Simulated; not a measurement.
# GaSe bilayer: projected density of states

GaSe bilayer, with a = 3.742 Å in the plane. Calculated with the PBEsol functional (a plane-wave cutoff of 420 eV and 12 × 12 × 1 k-points). The curves are smoothed (Gaussian, σ = 0.13 eV). Zero is the top of the valence band.

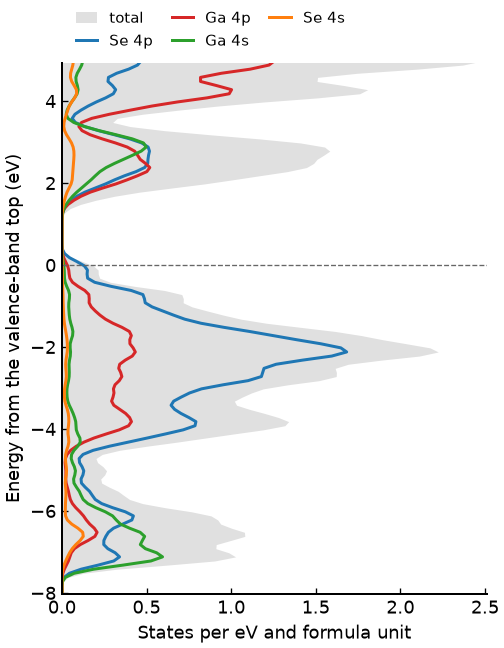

At the top of the valence band, within 1 eV of its edge, the states are mainly Se 4p (68 %) with Ga 4p (22 %). A gap of 1.5 eV follows; the lowest empty states (up to 1.5 eV above the edge) are a mix of Ga 4p (34 %), Se 4p (32 %) and Ga 4s (21 %). On a band path, which meets the edges better than this mesh, the gap is 1.4 eV. The highest peak of filled states in the plot, at about −2.1 eV, is mainly Se 4p (76 %) with Ga 4p (19 %). The upper valence band spans 7.4 eV and holds 7 electrons per formula unit.

PBEsol as a rule gives too small a gap.

Measured cost: 38 s on 4 threads of Intel Xeon at 2.50GHz (Skylake/Cascade Lake), shared host (SCF, states at listed k-points and DOS, PBEsol, GaSe, 8 atoms, k-mesh 12×12×1, cutoff 420 eV).
